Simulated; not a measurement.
# Vibrational modes of TaSe₂

TaSe₂, hexagonal, space group P6₃/mmc (No. 194), with a = 3.371 Å and c = 11.913 Å. The arrows show how the atoms move in three of the vibrations at the zone centre; half a period later all arrows turn round. Modes computed with PBEsol+D3(BJ) by linear response (a plane-wave cutoff of 420 eV and 15 × 15 × 4 k-points), at the computed lattice constants.

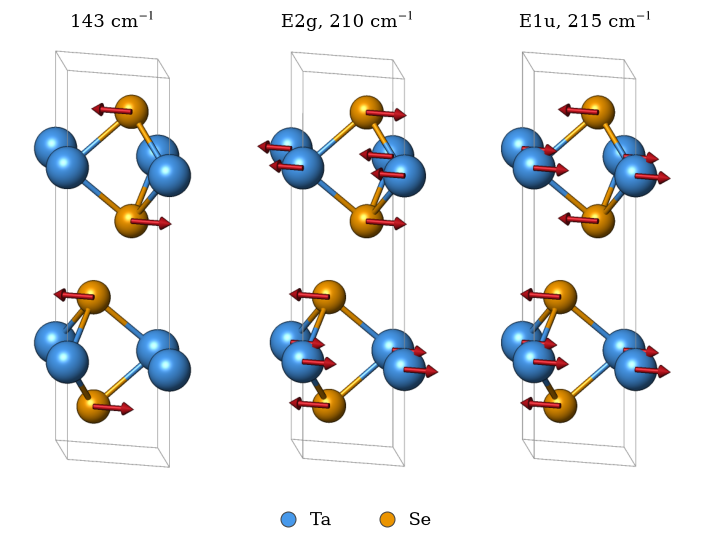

- The mode at 143 cm⁻¹ is twofold, so the motion can also point elsewhere; in it only Se atoms move.
- The E2g mode at 210 cm⁻¹ is twofold, so the motion can also point elsewhere; in it Se has 55 % of the kinetic energy.
- The E1u mode at 215 cm⁻¹ is twofold, so the motion can also point elsewhere; in it Se has 53 % of the kinetic energy.

Below a transition temperature real TaSe₂ is distorted by a charge-density wave; this is the undistorted cell.

Run time: 7.3 s on 1 × NVIDIA GB200 (shared by up to 2 runs) with 16 threads of Arm Neoverse V2, shared host (DFPT phonons, PBEsol+D3(BJ), TaSe2, 6 atoms, k-mesh 15×15×4, cutoff 420 eV).
